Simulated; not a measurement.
# Charge state −1 of W_Al in AlN (P6_3mc), part 2 of 2

How does the lattice of AlN (P6_3mc) respond to W_Al at charge −1, and which states lie at the filling edge? The model is a cell of 72 host atoms with 1 Al taken out and 1 W put in.

Plane-wave PAW DFT, r2SCAN; relaxation and single points of a defect supercell at fixed charge in a uniform background.

So far: The starting structure; Relaxation, r2SCAN.

## 2. Relaxation, r2SCAN (continued)

Level of this step: plane-wave PAW DFT, r2SCAN; relaxation of all atoms of a defect supercell at fixed charge in a uniform background; PAW set soft_1.

The steps of the relaxation:

| step | energy less that of the first step (eV) | largest force component (eV/Å) |
| --- | --- | --- |
| 1 | 0.0000 | 5.6759 |
| 2 | -3.2523 | 2.0857 |
| 3 | -4.3606 | 0.6416 |
| 4 | -4.4598 | 0.3014 |
| 5 | -4.4740 | 0.1273 |
| 6 | -4.4642 | 0.2833 |
| 7 | -4.4776 | 0.0295 |
| 8 | -4.4778 | 0.0079 |

Relaxation step 6 was tried and not accepted.

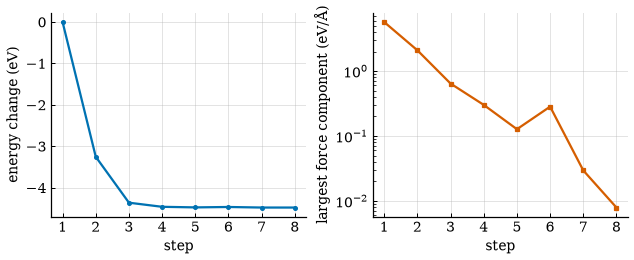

Energy and largest force along the relaxation.

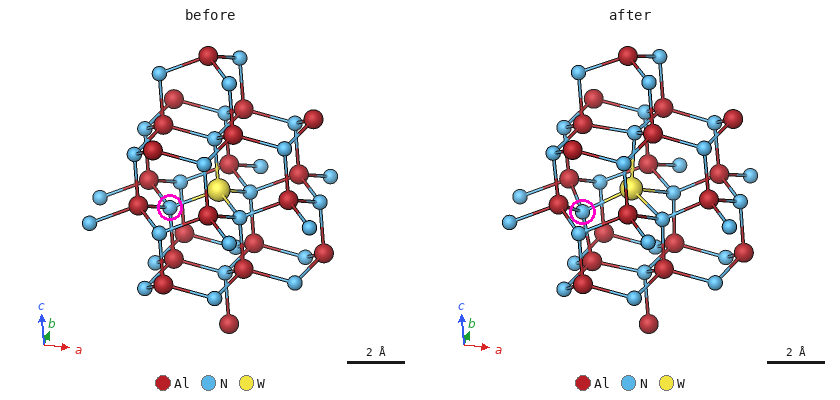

Before and after: the atoms that start within 5 Å of the centre. N11, which moves most, is ringed if it is among them.

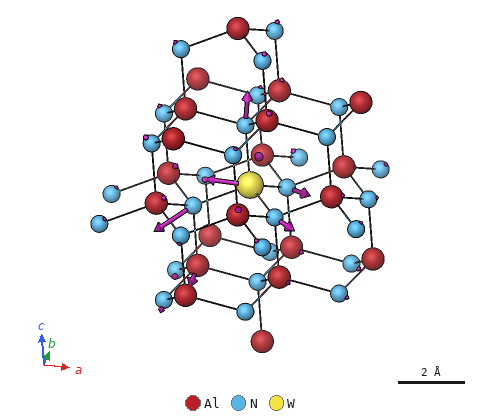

Displacements in the relaxation from the typed sites near the centre, exaggerated; the longest in the cell stands for 0.31 Å.

The atoms that moved most (Å, from the sites as typed, ahead of the random displacement):

| atom | dx | dy | dz | length |
| --- | --- | --- | --- | --- |
| N11 | -0.232 | -0.120 | -0.163 | 0.308 |
| W34 | -0.205 | -0.132 | 0.047 | 0.248 |
| N40 | 0.029 | 0.011 | 0.210 | 0.213 |
| N43 | 0.066 | 0.120 | -0.075 | 0.156 |
| N35 | 0.132 | -0.001 | -0.061 | 0.145 |
| Al9 | -0.042 | -0.021 | -0.107 | 0.117 |
| Al42 | 0.030 | -0.072 | 0.014 | 0.079 |
| N12 | -0.024 | 0.016 | -0.044 | 0.053 |

The largest force component ends at 0.0079 eV/Å, within the tolerance of 0.02 eV/Å. The energy fell by 4.48 eV, counted from the randomly displaced start.

Neighbours of W34 at the end:

| atom | distance (Å) |
| --- | --- |
| N11 | 1.980 |
| N40 | 2.081 |
| N35 | 2.155 |
| N43 | 2.182 |
| Al2 | 2.874 |
| Al13 | 2.902 |
| Al10 | 2.904 |
| Al42 | 3.050 |
| Al26 | 3.055 |
| Al9 | 3.089 |

## 3. Single point

The relaxed structure is kept and the sampling changed to a 2×2×2 shifted mesh. This run also reports how far each state near the gap is spread, and the spin density at the nuclei.

The sampling is now a 2×2×2 shifted mesh.

File qm1_M2.point/input.yaml:

```yaml
crystal:
  checkpoint: "../qm1_M2.relax.run"
  host: checkpoint
total_charge: -1
basis:
  ecutwfc: 500
  xc_grid: 2
hamiltonian:
  xc: r2scan
  pseudopotentials: { kind: paw, paw: { folder: soft_1 } }
kpoints:
  mp_grid: { grid: [2, 2, 2], shift: [0.5, 0.5, 0.5] }
magnetization:
  spin_polarized: true
  initial_magnetization: 2
  spin_locking: { lock_magnetization: hard }
scf:
  occupations: { method: fermi_dirac, width: 0.01 }
  max_iter: 60
output:
  forces: true
  eigenvalues: true
  charged_corrections:
    epsilon: [4.49, 4.49, 4.72]
    static_epsilon: [8.15, 8.15, 9.65]
    defect_position: [0.444444, 0.555556, 0.499602]
  eigenstates: { localisation: true }
  populations: true
  efg: {}
checkpoint:
  read: "../qm1_M2.relax.run"
  write: "../qm1_M2.point.run"
  compress: false
  write_wavefunctions: false
  write_every: 100000
```

On the command line:

```sh
> dft run input.yaml --threads 8 --pin off --max-ram 15073MiB --backend cpu --events-out ev --progress --plain --runs-dir out
```

Numbers of over 12 decimals in the logs are rounded to 6 here.

The log of the run:

```text
[...]
crystal.checkpoint: the structure is that of <dir>, a `relax` run, at its step 8: its result, under r2scan at a charge of -1 e; 72 atoms read, 1 with a starting moment; crystal.structure_sha256 for this input is
W: output.efg is read without spin–orbit coupling, which moves field gradients at and beside such atoms by some per cent and up to a factor of two; PAW files take it under magnetization.noncollinear and magnetization.spin_orbit
[...]
Crystal: 72 atoms, lattice volume = 748.907 Å³
Basis set: ecut = 500 eV, 18913 PW (Γ), exchange–correlation on 144×144×150 points (8 copies of the dense FFT grid, shifted against one another)
Bands: 223, of which v1, the nominal top of the filled ones, is band 150 counted from 1 (149 counted from 0)
Symmetry: 1 space group operations
[...]
k-points: 4 of 8 (time reversal used)
[...]
Stability of the state it starts from, as read at its close in the collinear treatment: not read, because the mixer in use, unlike msr1, does not test its closes by its own steps (another_mixer); its run was given moments
Starting moments: Σ|m| = 2 μB on 1 of 72 sites; this step starts from the density that it was given
[...]
SCF iter   9: F=-43265.267333 eV  HF=-43265.267333 eV  |F-HF|=7.01e-9  |Δ(HF+E_count)|=   6.58e-8  Δρ=1.63e-6 (↑1.56e-6 ↓1.63e-6)  dr2=3.66e-8  dr2_τ=4.97e-10  dr2_m=1.54e-9  M=2.000 μB ∫|m|=3.149 μB  ethr=3.33e-11  ⟨swp⟩=7.9  Hψ=5902  notcnv=0
SCF 1 converged in 9 iterations: F = -43265.267333 eV  dr2 = 3.66e-8
[...]
this state was not tested for a lower state beside it, because the mixer in use, unlike msr1, does not test its closes by its own steps (another_mixer; see scf.mixing.algorithm and scf.lower_state_search)
SCF converged after 9 iterations
Magnetization: 2.0000 μB (151.0000 up, 149.0000 down)
Absolute magnetization: 3.1705 μB (∫|ρ↑−ρ↓|, with the PAW one-centre terms)
[...]
Per-site moments (μB) at R_I (Å): [(0.000354021, 0.777194), (0.00839007, 0.766854), (0.023743, 0.769724), [... 69 left out ...]
Free energy (F): -43265.267333 eV
[...]
Internal energy: -43265.267333 eV  (E = F + TS)
E sigma→0 (E₀):  -43265.267333 eV
Fermi energy:    11.261749 (↑ 11.206781, ↓ 11.332388) eV
[...]
--- Forces (eV/Å), atoms counted from 1 ---
  atom   1  Al     0.02270272    -0.01832472    -0.01842705
  atom   2  Al     0.04140590     0.03989606     0.02435632
  [... 8 atoms left out ...]
  atom  11  N     -0.02321886     0.03190699    -0.02098671
  [... 1 atom left out ...]
  atom  13  Al     0.02794882    -0.03112571    -0.04118992
  [... 12 atoms left out ...]
  atom  26  Al    -0.04501355     0.01932749    -0.01248375
  [... 7 atoms left out ...]
  atom  34  W      0.00274876    -0.09561699     0.02245415
  atom  35  N      0.02569746     0.01368099     0.03890155
  atom  36  N     -0.04592473     0.03190963     0.03990302
  [... 3 atoms left out ...]
  atom  40  N     -0.02635368     0.05107810    -0.02850695
  [... 1 atom left out ...]
  atom  42  Al    -0.03438487     0.02310471    -0.01708704
  atom  43  N      0.00023171    -0.01631313     0.00864757
  [... 29 atoms left out ...]
  max |Σ_I F_I| component: 7.67e-3 eV/Å
--- PAW observables at the nuclei: V_zz in 10²¹ V/m², potentials from the cell's mean, atoms counted from 1 ---
  [... 2 lines on atoms farther from the defect left out ...]
  atom   2  Al V_zz =    -0.839444   η = 0.6250   by run symmetry: allowed
            electrostatic potential = -1231.447268 V   contact ρ = 10107.895986 e/Å³   contact ρ_s (e/Å³): all electrons +0.027982, valence +0.025106
  [... 16 lines on atoms farther from the defect left out ...]
  atom  11  N  V_zz =    +1.150182   η = 0.5592   by run symmetry: allowed
[...]
atom  13  Al V_zz =    +0.799267   η = 0.9395   by run symmetry: allowed
[...]
atom  26  Al V_zz =    -0.878764   η = 0.5241   by run symmetry: allowed
[...]
atom  34  W  V_zz =   +28.268514   η = 0.2124   by run symmetry: allowed
[...]
atom  35  N  V_zz =    -0.952709   η = 0.8429   by run symmetry: allowed
[...]
atom  36  N  V_zz =    +0.422760   η = 0.7020   by run symmetry: allowed
[...]
atom  40  N  V_zz =    +1.176238   η = 0.4724   by run symmetry: allowed
[...]
atom  42  Al V_zz =    -1.183361   η = 0.2300   by run symmetry: allowed
[...]
atom  43  N  V_zz =    -0.898947   η = 0.6909   by run symmetry: allowed
[...]
F Makov-Payne    = n/a  (the rows are of the electrons' constant alone; dft place-levels tells what screens the charge)
[...]
--- Band table (eV; the first three rows and the last of 8) ---
[...]
[... further k-points left out ...]
--- Löwdin populations: 72 sites ---
  site symbol       q [e]    m [muB]
     0     Al      1.8682     0.0019
     1     Al      1.9563     0.0986
  [... 8 atoms left out ...]
    10      N      5.9458     0.0613
  [... 1 atom left out ...]
    12     Al      1.9159     0.0386
  [... 12 atoms left out ...]
    25     Al      1.9244     0.0525
  [... 7 atoms left out ...]
    33      W     13.0388     1.6461
    34      N      6.0263    -0.0270
    35      N      6.0663    -0.0006
  [... 3 atoms left out ...]
    39      N      5.9701     0.0483
  [... 1 atom left out ...]
    41     Al      1.9401    -0.0654
    42      N      6.0440     0.0813
  [... 29 atoms left out ...]
  spilling = 0.008656 (of n_electrons = 300.000000)
```

The job ended after 1.8 min (8 threads of Arm Neoverse V1, shared host; peak memory 7.5 GiB).

Under r2SCAN at a 2×2×2 shifted mesh the largest force component on this structure is 0.10 eV/Å.

From eigenstates.tsv, first k-point; energies on the run's zero. The participation number counts the atoms that a state is spread over, of 72; bands count from 0.

| spin | band | energy (eV) | occupation | participation | largest share on | share |
| --- | --- | --- | --- | --- | --- | --- |
| down | 143 | 6.731 | 1.00 | 35.5 | N19 | 0.06 |
| down | 144 | 6.815 | 1.00 | 35.8 | N27 | 0.07 |
| down | 145 | 6.850 | 1.00 | 31.6 | N27 | 0.10 |
| down | 146 | 6.880 | 1.00 | 30.0 | N51 | 0.07 |
| down | 147 | 6.972 | 1.00 | 40.8 | N27 | 0.06 |
| down | 148 | 10.725 | 1.00 | 5.3 | W34 | 0.40 |
| down | 149 | 11.945 | 0.00 | 4.0 | W34 | 0.48 |
| down | 150 | 12.131 | 0.00 | 3.9 | W34 | 0.49 |
| down | 151 | 12.317 | 0.00 | 4.1 | W34 | 0.48 |
| down | 152 | 12.436 | 0.00 | 5.3 | W34 | 0.41 |
| down | 153 | 13.203 | 0.00 | 65.3 | Al65 | 0.02 |
| up | 145 | 6.830 | 1.00 | 40.0 | N27 | 0.06 |
| up | 146 | 6.854 | 1.00 | 34.5 | N15 | 0.07 |
| up | 147 | 6.949 | 1.00 | 40.9 | N27 | 0.06 |
| up | 148 | 9.959 | 1.00 | 2.8 | W34 | 0.58 |
| up | 149 | 10.210 | 1.00 | 2.8 | W34 | 0.59 |
| up | 150 | 10.507 | 1.00 | 5.1 | W34 | 0.41 |
| up | 151 | 11.822 | 0.00 | 4.8 | W34 | 0.44 |
| up | 152 | 12.089 | 0.00 | 5.4 | W34 | 0.41 |
| up | 153 | 13.185 | 0.00 | 66.0 | Al65 | 0.02 |
| up | 154 | 13.238 | 0.00 | 64.2 | Al38 | 0.03 |
| up | 155 | 13.341 | 0.00 | 62.8 | W34 | 0.03 |

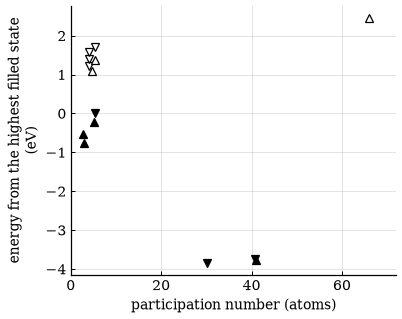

States next to the filling edge at the first k-point: energy against spread. Filled marks are occupied, open marks empty; triangles up and down are the spins.

Under r2SCAN at the first k-point of a 2×2×2 shifted mesh, the highest filled state is spin down, spread over 5 of 72 atoms, and the lowest empty one, 1.10 eV above it, is spin up, spread over 5 of 72 atoms.

Löwdin populations of the atoms near the centre, and their excess over far atoms of the same element, which can also hold differences between inequivalent host sites (the log counts sites from 0):

| atom | distance from the centre (Å) | electrons | excess |
| --- | --- | --- | --- |
| W34 | 0.25 | 13.039 | - |
| N35 | 2.02 | 6.026 | -0.051 |
| N43 | 2.03 | 6.044 | -0.033 |
| N40 | 2.11 | 5.970 | -0.107 |
| N11 | 2.19 | 5.946 | -0.131 |
| Al42 | 3.03 | 1.940 | 0.068 |
| Al26 | 3.06 | 1.924 | 0.053 |
| N36 | 3.07 | 6.066 | -0.011 |

The largest moments in the atoms' spheres: W34 0.72, N11 0.05, N40 0.04, N43 0.04, N8 0.03, N19 -0.02 μB.

Isotropic hyperfine couplings from the contact spin densities (Fermi contact term with core polarisation, no dipolar part), the largest:

| atom | isotope | distance from the centre (Å) | contact spin density (e/Å³) | A (MHz) |
| --- | --- | --- | --- | --- |
| W34 | 183W | 0.25 | -1.53 | -21.3 |
| Al9 | 27Al | 3.18 | 0.203 | 17.6 |
| Al45 | 27Al | 3.10 | 0.201 | 17.3 |
| Al10 | 27Al | 3.10 | 0.180 | 15.6 |
| Al58 | 27Al | 3.13 | 0.161 | 13.9 |
| Al33 | 27Al | 3.09 | 0.157 | 13.6 |
| Al53 | 27Al | 5.35 | 0.122 | 10.5 |
| N8 | 14N | 3.68 | 0.364 | 8.7 |
| Al41 | 27Al | 3.10 | 0.100 | 8.7 |
| Al42 | 27Al | 3.03 | 0.100 | 8.7 |

From the caveats of place-levels on the r2SCAN run of this state at a 2×2×2 shifted mesh, each cut to its opening words:

- charge −1 (2 μB): it parts from the run at its places by a charge that spreads by about 1.5 Å along one vector (1.4 Å or more is wide), by its potential at epsilon [4.49, 4.49, [...]
- charge −1 (2 μB): its displacements don't fall off away from the defect: farther atoms stand 0.017 Å off the host's places
- charge −1 (2 μB): flagged: stability check not made

## 4. What came out

| Item | Value |
| --- | --- |
| charge | −1 |
| total moment | 2.00 μB, locked in the input |
| energy over the lowest state of this charge, uncorrected | 0.28 eV |
| energy gained in the first finished relaxation of this state as set up | 4.48 eV, from the randomly displaced start |
| largest displacement from the ideal sites | 0.31 Å |
| neighbours of W34 | N 1.98, N 2.08, N 2.16, N 2.18, Al 2.87, Al 2.90, Al 2.90 Å |
| correction by place-levels, image charge and alignment (r2SCAN) | -0.10 eV |
| move of W34 off its site | 0.25 Å |
| highest filled state at the first k-point | spin down, spread over 5 of 72 atoms |
| lowest empty state at the first k-point | 1.10 eV above it, spin up, spread over 5 of 72 atoms |
| largest contact hyperfine coupling | -21 MHz (183W, W34) |

At charge −1 the cell relaxes by 4.48 eV from its start (a figure that depends in part on that start) in its first finished relaxation; after the last one (r2SCAN) atoms stand up to 0.31 Å from the ideal sites; at the first k-point the highest filled state is spread over 5 of 72 atoms and the lowest empty one lies 1.10 eV above it. place-levels (r2SCAN) holds charge −1 at 4 μB (lowest), 2 μB (0.29 eV over the lowest) and 0 μB (0.83 eV over the lowest), and puts (0/−1) at 4.06 eV above the valence top, with a gap of 4.88 eV. Another run of this charge, with another spin or start, lies 0.28 eV lower under r2SCAN at a 2×2×2 shifted mesh, so this is not the ground state. The energy fell by 4.478 eV from the randomly displaced start; against the sites as typed, N11 ends farthest off, by 0.31 Å. Limits: r2SCAN makes the gap too small and tends to spread out bound carriers; spin–orbit coupling, which can matter with heavy atoms, is left out.

[Logs are printed without paths, hosts, clocks, repeated set-up lines and the standing remarks that a program may print on its own settings, such as how far it seeks lower states.]

[Hosts, paths, dates, database ids (printed as entryN), source tags and the programs' standing remarks are cut or masked in the printed files.]

[A defect's name tells the site on which it was built; relaxed atoms can leave that site.]

[For some hosts the program warned that the k-mesh of the response run may be too coarse for force constants and the static dielectric constant; such warnings are not shown here.]
